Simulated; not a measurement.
**Be4AlCr: energies, forces and stress near the listed structure**

Aim: see how energy, forces, stress and gap of Be4AlCr answer to further strains and shifts. Nothing is relaxed unless a step says so.

Method: DFT PBEsol, scalar-relativistic, plane waves, PAW.

## Step 1: The system as given

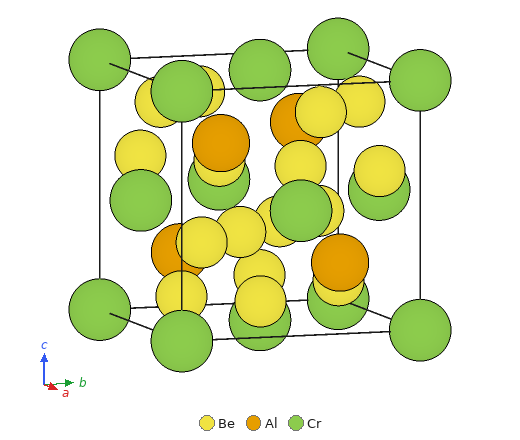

Start, viewed slightly off an axis; beryllium yellow, aluminium amber, chromium green. Atoms on the faces are drawn again on the opposite ones. The cell drawn here is the conventional one.

As a file:

```
Be Al Cr
1.0
     0.00000    3.08560    3.08560
     3.08560    0.00000    3.08560
     3.08560    3.08560    0.00000
Be Al Cr
4 1 1
Direct
  0.37340 0.37340 0.37340
  0.87981 0.37340 0.37340
  0.37340 0.37340 0.87981
  0.37340 0.87981 0.37340
  0.75000 0.75000 0.75000
  0.00000 0.00000 0.00000
```

The structure comes from the Materials Project (structure only).

## Step 2: The listed cell as it stands

Input file input.yaml:

```yaml
crystal:
  lattice:
    - [0.0, 3.085597, 3.085597]
    - [3.085597, 0.0, 3.085597]
    - [3.085597, 3.085597, 0.0]
  atoms:
    - { symbol: Be, position: [0.37339667, 0.37339667, 0.37339667] }
    - { symbol: Be, position: [0.87981, 0.37339667, 0.37339667] }
    - { symbol: Be, position: [0.37339667, 0.37339667, 0.87981] }
    - { symbol: Be, position: [0.37339667, 0.87981, 0.37339667] }
    - { symbol: Al, position: [0.75, 0.75, 0.75] }
    - { symbol: Cr, position: [0.0, 0.0, 0.0], spin: 3.0 }
basis:
  ecutwfc: 420
kpoints:
  mp_grid: { grid: [10, 10, 10] }
hamiltonian:
  xc: pbesol
scf:
  occupations: { method: gaussian, width: 0.1 }
output:
  forces: true
  stress: true
  eigenvalues: true
  populations: true
magnetization:
  spin_polarized: true
```

Run with:

```bash
> dft run input.yaml --threads 1 --pin off --max-ram 2560MiB --backend cpu --events-out ev --progress --plain --runs-dir out
```

Standard output, shortened:

```text
Warning: RAYON_NUM_THREADS=1 ignored (pool sized by the plan → 1); use --threads N
[...]
Pseudopotentials: kind: paw
Pseudopotential: Be, paw, valence charge 2, recommended cutoff 420 eV (normal), Be.paw
Pseudopotential: Al, paw, valence charge 3, recommended cutoff 420 eV (normal), Al.paw
Pseudopotential: Cr, paw, valence charge 14, recommended cutoff 420 eV (normal), Cr.paw
Functional definition: PBEsol
[...]
Crystal: 6 atoms, lattice volume = 58.755 Å³
Basis set: ecut = 420 eV, 1139 PW (Γ), exchange–correlation on 60×60×60 points (8 copies of the dense FFT grid, shifted against one another)
Bands: 20, of which v1, the nominal top of the filled ones, is band 13 counted from 1 (12 counted from 0)
Symmetry: 24 space group operations
Space group: F-43m (ITA 216), of the structure as read, at distance tolerance 3.9e-5 Å
Magnetic group: BNS 216.74 (UNI 1576), of the structure as read, at distance tolerance 3.9e-5 Å
k-points: 47 of 1000 (time reversal used)
[...]
Starting moments: Σ|m| = 3 μB on 1 of 6 sites
[...]
SCF iter   1: F=—  HF=-4238.394539 eV  |F-HF|=—  |Δ(HF+E_count)|=         —  Δρ=1.13e-1 (↑1.13e-1 ↓3.94e-2)  dr2=1.80e1  dr2_m=8.17e-1  M=2.610 μB ∫|m|=2.631 μB  β_m=0.30  ethr=3.10e-3  ⟨swp⟩=6.0  Hψ=10359  notcnv=0
[...]
spin=Collinear: Kerker preconditioning applied to the charge; magnetization (m = ρ↑ − ρ↓) channel mixes plain (no charge-response kernel on spin).
[...]
Per-site moments (μB) at R_I (Å): [(0.007676933142904409, 0.8884675629541933), (0.007676933142904525, 0.8884675629541933), (0.007676933142904426, 0.8884675629541933), (0.0076769331429044204, 0.8884675629541933), (0.0339972362209687, 1.0566108161248853), (2.439461842699577, 1.0541496498620695)]
Free energy (F): -4235.595206 eV
[...]
E sigma→0 (E₀):  -4235.592833 eV
Entropy (-TS):   -0.004746 eV (-0.791 meV/atom)
Fermi energy:    9.989769 eV
[...]
--- Forces (eV/Å), atoms counted from 1 ---
  atom   1  Be    -0.00398040    -0.00398040    -0.00398040
  atom   2  Be    -0.00398040     0.00398040     0.00398040
  atom   3  Be     0.00398040     0.00398040    -0.00398040
  atom   4  Be     0.00398040    -0.00398040     0.00398040
  atom   5  Al     0.00000000    -0.00000000    -0.00000000
  atom   6  Cr    -0.00000000    -0.00000000    -0.00000000
[...]
--- Stress (GPa, compression-positive) ---
       -2.566882       0.000000      -0.000000
       -0.000000      -2.566882       0.000000
       -0.000000       0.000000      -2.566882
  P = ⅓ Tr σ = -2.5669 GPa (-25.669 kbar)
--- Band table (eV; the first three rows and the last of 94) ---
  k-point 0 ↑: bands = ["-62.1271", "-33.6102", "-33.6102", "-33.6102", "-0.6112", "6.3524", "6.3524", "6.3524", "6.6546", "7.5650", "7.5650", "9.6680", "9.6680", "9.6680", "11.9610", "13.0182", "13.0182", "13.0182", "13.9095", "13.9095"]
[...]
--- Löwdin populations: 6 sites ---
  site symbol       q [e]    m [muB]
     0     Be      0.9406     0.0049
     1     Be      0.9406     0.0049
     2     Be      0.9406     0.0049
     3     Be      0.9406     0.0049
     4     Al      4.4626     0.0134
     5     Cr     14.4249     2.8198
  spilling = 0.094005 (of n_electrons = 25.000000)
```

Wall time 26 s (1 thread of Intel Xeon at 2.70GHz, shared host); peak memory 0.46 GiB.

Site by site:

```tsv
atom	moment in the atom's sphere (μB)	Löwdin electrons
Be1	0.01	0.94
Be2	0.01	0.94
Be3	0.01	0.94
Be4	0.01	0.94
Al5	0.03	4.46
Cr6	2.44	14.42
```

The Löwdin counts miss 2.35 of the 25 electrons, which the atomic orbitals do not span, so they are no charges.

## Step 3: The same system, input altered

Changes to input.yaml since step 2:

```diff
@@ -20,7 +20,7 @@
   occupations: { method: gaussian, width: 0.1 }
+  max_iter: 3
 output:
   forces: true
+  eigenvalues: true
   stress: true
-  eigenvalues: true
-  populations: true
 magnetization:
```

Run with:

```bash
> dft run input.yaml --threads 1 --pin off --max-ram 2560MiB --backend cpu --events-out ev --progress --plain --runs-dir out
```

Standard output:

```text
Warning: RAYON_NUM_THREADS=1 ignored (pool sized by the plan → 1); use --threads N
Engine: dft, x86_64-unknown-linux-gnu
[... 5 set-up lines as earlier in the session ...]
  exchange = pbesol_x
  correlation = pbesol_c
Crystal: 6 atoms, lattice volume = 58.755 Å³
Basis set: ecut = 420 eV, 1139 PW (Γ), exchange–correlation on 60×60×60 points (8 copies of the dense FFT grid, shifted against one another)
Bands: 20, of which v1, the nominal top of the filled ones, is band 13 counted from 1 (12 counted from 0)
[... 2 set-up lines as earlier in the session ...]
Magnetic group: BNS 216.74 (UNI 1576), of the structure as read, at distance tolerance 3.9e-5 Å
k-points: 47 of 1000 (time reversal used)
Non-local potential: Be, projectors of the file, l = 0: 2, l = 1: 2, l = 2: 1
Non-local potential: Al, projectors of the file, l = 0: 2, l = 1: 2, l = 2: 1
Non-local potential: Cr, projectors of the file, l = 0: 3, l = 1: 2, l = 2: 3, l = 3: 1
PAW form: soft (Blöchl's): semilocal exchange-correlation on the pseudo side does not see the compensation charge
PAW frozen core: Be, regenerated for the run's functional, and the local potential with it (the file was generated under x = pbe(κ = 0.804, μ = 0.2195149727645171), c = pbe(β = 0.06672455060314922))
PAW frozen core: Al, regenerated for the run's functional, and the local potential with it (the file was generated under x = pbe(κ = 0.804, μ = 0.2195149727645171), c = pbe(β = 0.06672455060314922))
PAW frozen core: Cr, regenerated for the run's functional, and the local potential with it (the file was generated under x = pbe(κ = 0.804, μ = 0.2195149727645171), c = pbe(β = 0.06672455060314922))
PAW one-centre angular grid: Be, 110 points (default); XC on 64 Gauss nodes
PAW one-centre angular grid: Al, 110 points (default); XC on 64 Gauss nodes
PAW one-centre angular grid: Cr, 590 points (default); XC on 64 Gauss nodes
Initial density: superposition of atomic densities (chi_scale 0.1, normalization cell)
Starting moments: Σ|m| = 3 μB on 1 of 6 sites
Initial wavefunctions: pseudopotential atomic-orbital guess
Functional: x = pbesol(κ = 0.804, μ = 0.12345679012345678), c = pbesol(β = 0.046)
SCF iter   1: F=—  HF=-4238.389639 eV  |F-HF|=—  |Δ(HF+E_count)|=         —  Δρ=1.13e-1 (↑1.13e-1 ↓3.95e-2)  dr2=1.80e1  dr2_m=8.16e-1  M=2.612 μB ∫|m|=2.633 μB  β_m=0.30  ethr=3.10e-3  ⟨swp⟩=3.9  Hψ=20249  notcnv=0
Mixer restart at iter 1: flushing history
preconditioner: auto → Kerker (q_TF=auto, 2.366 Å⁻¹)  [metal: Δε(μ)=0.008 eV  Ē_g=7.679 eV  σ=0.100 eV  W_gap=0.05  n_scr=14 (ndim 8)  ℏωp=20.0 eV  f_vac=0.000  D(μ)=3.01/eV (n_scr^D=26)]
spin=Collinear: Kerker preconditioning applied to the charge; magnetization (m = ρ↑ − ρ↓) channel mixes plain (no charge-response kernel on spin).
SCF iter   2: F=—  HF=-4236.438798 eV  |F-HF|=—  |Δ(HF+E_count)|=    1.95e0  Δρ=2.71e-2 (↑2.66e-2 ↓2.71e-2)  dr2=3.31e0  dr2_m=8.46e-3  M=2.975 μB ∫|m|=3.047 μB  β_m=0.36  ethr=3.10e-3  ⟨swp⟩=4.7  Hψ=14615  notcnv=0
SCF iter   3: F=—  HF=-4235.709590 eV  |F-HF|=—  |Δ(HF+E_count)|=   7.29e-1  Δρ=1.60e-2 (↑1.60e-2 ↓1.45e-2)  dr2=5.55e-1  dr2_m=4.67e-2  M=3.000 μB ∫|m|=3.153 μB  β_m=0.67  ethr=3.10e-3  ⟨swp⟩=5.8  Hψ=13281  notcnv=0
Error: did not converge after 3 iterations: dr2 = 5.55e-1 (threshold 1.00e-7), under the density mixer `msr1`, which `scf.mixing.algorithm: auto` chose by the deck's other keys (type `scf.mixing.algorithm: msr1` to keep it); raise `scf.max_iter`, which need not help a stalled SCF, or adjust the mixing (`scf.mixing`) or, under a smearing, its width (`scf.occupations.width`, in either direction: another width is another result); this SCF holds its density and magnetisation to the symmetry operations that it keeps, and cannot end on a state that breaks one of them: if the state sought breaks one, re-run with `crystal.symmetry.detect: false`, without `crystal.symmetry.time_reversal: true`, on a non-collinear deck whose state breaks time reversal, with `crystal.symmetry.time_reversal: false` beside it (there exact exchange or a DFT+U term alone can polarise the run; a magnetic state wants starting moments), where the deck allows it (that run may end on another state, and need not converge either); the iterations of this SCF solved its open shells (`scf.mixing.spin_hold`): under `scf.lower_state_search: off` none does, but the run then seeks no lower state either and can end higher; this run sums exchange and correlation on more points than the dense box has (`basis.xc_grid`), where a deck that converges on the dense box may not converge: try another level (where the key is left out runs that use forces, runs that use the stress, dielectric runs by a finite field, finite-displacement phonons, runs of phonons.displacement_patterns under a GGA or a meta-GGA, phonons by method: dfpt, dielectric runs by the response, runs on support functions, runs on PAW files under a meta-GGA or a hybrid on one, runs at kind: all_electron or under a hybrid on a GGA, runs under a text's formulas of a gradient, and runs on PAW files that evaluate rPW86 or Becke's exchange or LYP's correlation can take a finer level, which can go by the root key accuracy; a number is taken as typed), or, where it is served, `1`, the dense box, on which forces and the stress change with where the atoms sit on the grid; a lower level also moves a field's Born charges, by the response (dielectric, § Limitations, in the input reference) or by a finite field; under a meta-GGA, try another mixer (`scf.mixing.algorithm: anderson` or `broyden`); mind that the stability of the state on which such a run converges can go unchecked at the default of `scf.lower_state_search`; see `basis.xc_grid`, Limitations — the other mixer that `auto` picks from is left to try (`scf.mixing.algorithm: broyden`); it can need more iterations, either can converge an SCF that the other leaves open, and the two can end on different states; the input reference at `scf.mixing.algorithm` says more, and from which start to try it
```

It took 12 s on 1 thread of Intel Xeon at 2.70GHz, shared host; peak memory 0.41 GiB.

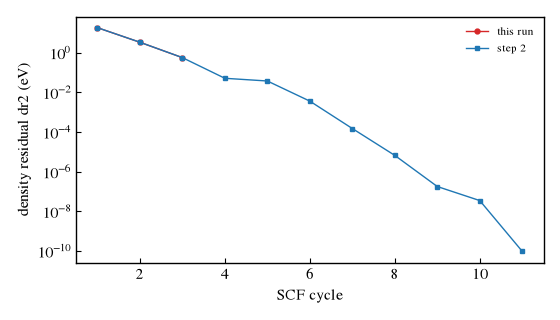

Convergence of the two runs.

## Step 4: Diagnosis

No self-consistency after 3 cycles. The density residual dr2 fell from 18 to 0.555 eV (threshold 1.0e-7) and was still falling. Its last energy is not a result.

In the input, scf.max_iter is 3. The run was allowed too few self-consistency cycles to reach its threshold.

Fix: delete scf.max_iter (the default then holds).

## Step 5: A change within the space group

The change: strain xx, yy, zz, yz, xz, xy = +1.6, +1.6, +1.6, +0.0, +0.0, +0.0 %; atoms moved by 0.15 Å root mean square, at most 0.18 Å.

Input file input.yaml:

```yaml
crystal:
  lattice:
    - [0.0, 3.1337631692, 3.1337631692]
    - [3.1337631692, 0.0, 3.1337631692]
    - [3.1337631692, 3.1337631692, 0.0]
  atoms:
    - { symbol: Be, position: [0.3562093911, 0.3562093911, 0.3562093911] }
    - { symbol: Be, position: [0.9313718268, 0.3562093911, 0.3562093911] }
    - { symbol: Be, position: [0.3562093911, 0.3562093911, 0.9313718268] }
    - { symbol: Be, position: [0.3562093911, 0.9313718268, 0.3562093911] }
    - { symbol: Al, position: [0.75, 0.75, 0.75] }
    - { symbol: Cr, position: [0.0, 0.0, 0.0], spin: 2.68 }
basis:
  ecutwfc: 420
kpoints:
  mp_grid: { grid: [10, 10, 10] }
hamiltonian:
  xc: pbesol
scf:
  occupations: { method: gaussian, width: 0.1 }
output:
  forces: true
  stress: true
  eigenvalues: true
  populations: true
magnetization:
  spin_polarized: true
```

Run with:

```bash
> dft run input.yaml --threads 1 --pin off --max-ram 2560MiB --backend cpu --events-out ev --progress --plain --runs-dir out
```

Standard output:

```text
Warning: RAYON_NUM_THREADS=1 ignored (pool sized by the plan → 1); use --threads N
[... 8 set-up lines as earlier in the session ...]
Crystal: 6 atoms, lattice volume = 61.550 Å³
Basis set: ecut = 420 eV, 1243 PW (Γ), exchange–correlation on 60×60×60 points (8 copies of the dense FFT grid, shifted against one another)
Bands: 20, of which v1, the nominal top of the filled ones, is band 13 counted from 1 (12 counted from 0)
[... 2 set-up lines as earlier in the session ...]
Magnetic group: BNS 216.74 (UNI 1576), of the structure as read, at distance tolerance 3.9e-5 Å
k-points: 47 of 1000 (time reversal used)
[... 11 set-up lines as earlier in the session ...]
Starting moments: Σ|m| = 2.68 μB on 1 of 6 sites
[... 2 set-up lines as earlier in the session ...]
SCF iter   1: F=—  HF=-4238.208105 eV  |F-HF|=—  |Δ(HF+E_count)|=         —  Δρ=1.07e-1 (↑1.07e-1 ↓5.15e-2)  dr2=2.24e1  dr2_m=5.67e-1  M=2.236 μB ∫|m|=2.293 μB  β_m=0.30  ethr=3.10e-3  ⟨swp⟩=5.7  Hψ=10241  notcnv=0
Mixer restart at iter 1: flushing history
preconditioner: auto → Kerker (q_TF=auto, 2.348 Å⁻¹)  [metal: Δε(μ)=0.010 eV  Ē_g=7.541 eV  σ=0.100 eV  W_gap=0.06  n_scr=14 (ndim 8)  ℏωp=19.5 eV  f_vac=0.000  D(μ)=5.14/eV (n_scr^D=58)]
spin=Collinear: Kerker preconditioning applied to the charge; magnetization (m = ρ↑ − ρ↓) channel mixes plain (no charge-response kernel on spin).
SCF iter   2: F=—  HF=-4235.768287 eV  |F-HF|=—  |Δ(HF+E_count)|=    2.44e0  Δρ=3.82e-2 (↑2.64e-2 ↓3.82e-2)  dr2=5.30e0  dr2_m=6.23e-2  M=2.877 μB ∫|m|=2.978 μB  β_m=0.37  ethr=3.10e-3  ⟨swp⟩=3.0  Hψ=4763  notcnv=0  defer=184
SCF iter   3: F=—  HF=-4234.596250 eV  |F-HF|=—  |Δ(HF+E_count)|=    1.17e0  Δρ=2.22e-2 (↑2.22e-2 ↓2.01e-2)  dr2=1.20e0  dr2_m=1.20e-1  M=2.960 μB ∫|m|=3.148 μB  β_m=0.64  ethr=3.10e-3  ⟨swp⟩=2.2  Hψ=3407  notcnv=0  defer=188
SCF iter   4: F=—  HF=-4234.241325 eV  |F-HF|=—  |Δ(HF+E_count)|=   3.55e-1  Δρ=5.88e-3 (↑5.88e-3 ↓2.38e-3)  dr2=6.16e-2  dr2_m=3.49e-3  M=2.940 μB ∫|m|=3.193 μB  β_m=0.82  ethr=3.10e-3  ⟨swp⟩=2.5  Hψ=3758  notcnv=0  defer=190
SCF iter   5: F=—  HF=-4234.258387 eV  |F-HF|=—  |Δ(HF+E_count)|=   1.71e-2  Δρ=4.30e-3 (↑4.30e-3 ↓1.92e-3)  dr2=3.27e-2  dr2_m=8.81e-4  M=2.946 μB ∫|m|=3.211 μB  β_m=0.80  ethr=2.46e-4  ⟨swp⟩=2.2  Hψ=2858  notcnv=0  defer=186
SCF iter   6: F=—  HF=-4234.250509 eV  |F-HF|=—  |Δ(HF+E_count)|=   7.88e-3  Δρ=2.43e-3 (↑2.43e-3 ↓1.03e-3)  dr2=6.60e-3  dr2_m=2.98e-4  M=2.939 μB ∫|m|=3.192 μB  β_m=0.90  ethr=1.31e-4  ⟨swp⟩=2.9  Hψ=3523  notcnv=0  defer=189
SCF iter   7: F=—  HF=-4234.252485 eV  |F-HF|=—  |Δ(HF+E_count)|=   1.98e-3  Δρ=7.32e-4 (↑7.32e-4 ↓2.40e-4)  dr2=5.82e-4  dr2_m=3.69e-5  M=2.942 μB ∫|m|=3.199 μB  β_m=0.95  ethr=2.64e-5  ⟨swp⟩=2.1  Hψ=2654  notcnv=0  defer=189
SCF iter   8: F=—  HF=-4234.252610 eV  |F-HF|=—  |Δ(HF+E_count)|=   1.25e-4  Δρ=1.49e-4 (↑1.49e-4 ↓2.76e-5)  dr2=1.49e-5  dr2_m=3.28e-6  M=2.943 μB ∫|m|=3.201 μB  β_m=0.98  ethr=2.33e-6  ⟨swp⟩=2.4  Hψ=2660  notcnv=0  defer=189
SCF iter   9: F=—  HF=-4234.252611 eV  |F-HF|=—  |Δ(HF+E_count)|=   1.39e-6  Δρ=1.77e-5 (↑1.26e-5 ↓1.77e-5)  dr2=5.01e-8  dr2_m=1.21e-7  M=2.943 μB ∫|m|=3.202 μB  β_m=0.99  ethr=5.97e-8  ⟨swp⟩=2.5  Hψ=2800  notcnv=0  defer=189
SCF iter  10: F=—  HF=-4234.252611 eV  |F-HF|=—  |Δ(HF+E_count)|=   1.62e-9  Δρ=3.03e-6 (↑2.79e-6 ↓3.03e-6)  dr2=2.01e-8  dr2_m=6.09e-10  M=2.943 μB ∫|m|=3.201 μB  β_m=0.99  ethr=2.01e-10  ⟨swp⟩=2.1  Hψ=2739  notcnv=0  defer=189
SCF iter  11: F=-4234.252611 eV  HF=-4234.252611 eV  |F-HF|=1.77e-9  |Δ(HF+E_count)|=   1.59e-9  Δρ=9.42e-7 (↑9.42e-7 ↓5.06e-7)  dr2=1.92e-9  dr2_m=3.04e-11  M=2.943 μB ∫|m|=3.201 μB  ethr=8.04e-11  ⟨swp⟩=7.2  Hψ=7960  notcnv=0
SCF 1 converged in 11 iterations: F = -4234.252611 eV  dr2 = 1.92e-9
SCF converged after 11 iterations
Magnetization: 2.9428 μB (13.9714 up, 11.0286 down)
Absolute magnetization: 3.2049 μB (∫|ρ↑−ρ↓|, with the PAW one-centre terms)
Spin contamination: 0.1128 ħ² per cell (⟨S²⟩ above its minimum at these occupations)
Per-site moments (μB) at R_I (Å): [(-0.003259099027605094, 0.776654804152143), (-0.003259099027605075, 0.776654804152143), (-0.0032590990276051557, 0.776654804152143), (-0.0032590990276051297, 0.776654804152143), (0.03149828605736534, 1.0896339276067677), (2.4561018217669806, 1.0604260142495097)]
Free energy (F): -4234.252611 eV
Harris-Foulkes:  -4234.252611 eV  (|F-HF|=1.77e-9)
Internal energy: -4234.244594 eV  (E = F + TS)
E sigma→0 (E₀):  -4234.248602 eV
Entropy (-TS):   -0.008017 eV (-1.336 meV/atom)
Fermi energy:    9.456224 eV
--- Per-component energies (eV) ---
  E_band       = -222.875128
  E_kinetic    = 451.351094
  E_local      = -2089.749386  (includes V_loc(G=0)·N_el)
  E_nonlocal   = 111.041540
  E_hartree    = 922.489577
  E_xc         = -256.754643
  E_vxc        = -290.153674  (∫ρ·V_xc dr)
  E_paw        = -1852.821015  (= ΣΔE_a)
  E_vpaw       = -250.346827  (= ΣTr[D̂ρ^β])
  E_aug_tail   = 0.000376  (compensation charges beyond the density's cutoff)
  E_ewald      = -1520.019401
  E_core_change = 0.217264  (= ΣΔE_core)
  E_smearing   = -0.008017  (= −TS)
  E_closure    = -0.000000  (closes the sum)
  Σ components = -4234.252611   (vs F -4234.252611, Δ=0.00e0)
--- Forces (eV/Å), atoms counted from 1 ---
  atom   1  Be     2.16938717     2.16938717     2.16938717
  atom   2  Be     2.16938717    -2.16938717    -2.16938717
  atom   3  Be    -2.16938717    -2.16938717     2.16938717
  atom   4  Be    -2.16938717     2.16938717    -2.16938717
  atom   5  Al     0.00000000     0.00000000    -0.00000000
  atom   6  Cr    -0.00000000     0.00000000     0.00000000
  max |Σ_I F_I| component: 1.78e-15 eV/Å
--- Stress (GPa, compression-positive) ---
       -0.406419      -0.000000      -0.000000
       -0.000000      -0.406419       0.000000
       -0.000000       0.000000      -0.406419
  P = ⅓ Tr σ = -0.4064 GPa (-4.064 kbar)
--- Band table (eV; the first three rows and the last of 94) ---
  k-point 0 ↑: bands = ["-62.7743", "-34.2509", "-34.2509", "-34.2509", "-0.8824", "5.5511", "5.7472", "5.7472", "5.7472", "7.1166", "7.1166", "9.3770", "9.3770", "9.3770", "11.8973", "12.2670", "12.2670", "12.2670", "13.1014", "13.1014"]
  k-point 1 ↑: bands = ["-62.7743", "-34.2511", "-34.2509", "-34.2509", "-0.7840", "4.9984", "5.7809", "5.7809", "6.1279", "7.0930", "7.0930", "8.9553", "9.3212", "9.3212", "11.7926", "12.0932", "12.0932", "12.7829", "12.9697", "12.9697"]
  k-point 2 ↑: bands = ["-62.7743", "-34.2514", "-34.2510", "-34.2510", "-0.4912", "4.2236", "5.8721", "5.8721", "6.3074", "7.0510", "7.0510", "8.3928", "9.1040", "9.1040", "11.5434", "11.7597", "11.7597", "13.1681", "13.1681", "13.5572"]
  k-point 46 ↓: bands = ["-60.2561", "-31.7655", "-31.7651", "-31.7648", "2.4389", "3.0585", "3.3969", "4.1656", "7.2962", "8.5315", "8.6078", "9.5006", "10.1090", "11.0943", "11.2193", "13.0864", "13.9025", "14.0606", "16.2629", "17.3803"]
--- Löwdin populations: 6 sites ---
  site symbol       q [e]    m [muB]
     0     Be      0.9284    -0.0035
     1     Be      0.9284    -0.0035
     2     Be      0.9284    -0.0035
     3     Be      0.9284    -0.0035
     4     Al      4.4156     0.0209
     5     Cr     14.4067     2.8330
  spilling = 0.098564 (of n_electrons = 25.000000)
```

Run time: 19 s. Hardware: 1 thread of Intel Xeon at 2.70GHz, shared host; peak memory 0.46 GiB.

Per atom:

```tsv
atom	moment in the atom's sphere (μB)	Löwdin electrons
Be1	0.00	0.93
Be2	0.00	0.93
Be3	0.00	0.93
Be4	0.00	0.93
Al5	0.03	4.42
Cr6	2.46	14.41
```

The Löwdin counts miss 2.46 of the 25 electrons, which the atomic orbitals do not span, so they are no charges.

(Continued in part 2 of 2.)
